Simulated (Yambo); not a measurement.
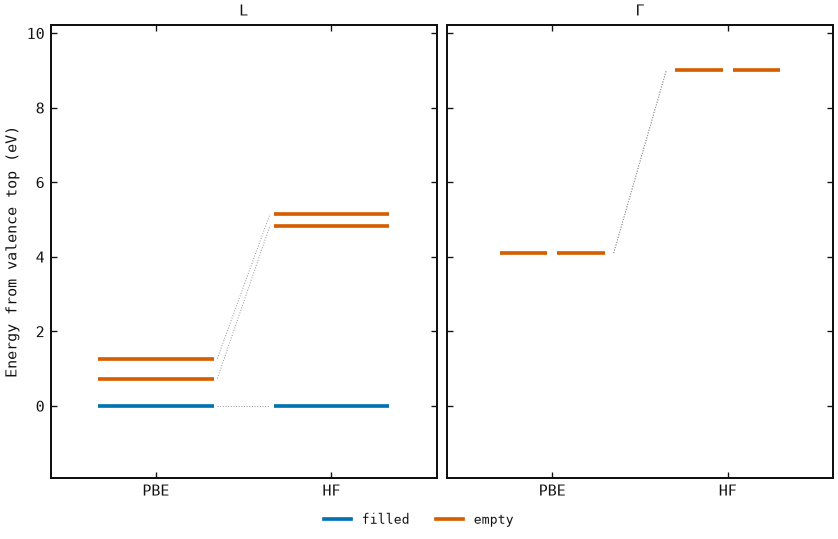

Levels at L and Γ in PBE and in HF, each set counted from its own valence top. Only the states that were corrected are drawn, so degenerate partners can be missing.

System: rocksalt PbTe, space group Fm-3m (No. 225), 2 atoms in the primitive cell; cubic a = 6.462 Å. Starting point: PBE, PseudoDojo 0.4.1 SR PBE standard, no spin polarisation, no spin-orbit coupling, 4×4×4 k mesh, 1088 eV cutoff, fixed occupations (Yambo 5.3.0). Many-body step: HF with cutoff of exchange and Vxc 80 Ry.

### By how much does the gap open?

Over the k points that were corrected, the smallest gap goes from 0.74 eV in PBE (direct at L) to 4.84 eV in HF (direct at L), a change of +4.10 eV (+558 %).

### Is the correction a rigid shift of the empty levels?

Counted from the valence top, the lowest empty level moves by +4.10 eV at L and +4.91 eV at Γ: a spread of 0.81 eV on a mean of 4.50 eV, so one scissor shift doesn't describe them. The top filled level also moves against the valence top, by −1.41 eV at Γ.

| k point | PBE direct gap (eV) | HF direct gap (eV) |
| --- | --- | --- |
| L | 0.74 | 4.84 |
| Γ | 5.44 | 11.76 |

Hartree-Fock has no screening and overstates gaps by far. The k mesh is coarse (spacing up to 0.42 Å⁻¹), so the values aren't converged. The potentials hold a filled d shell without the s and p states of that shell, which can shift GW and Hartree-Fock gaps by tenths of an eV. Spin-orbit coupling is left out, which matters for Pb and Te.

Timing: the Yambo run behind this (2 atoms in its input) needed 3.3 s of wall time on one thread of Arm Neoverse V1. The host was shared, so the time is rough. The ground-state run before it isn't counted.
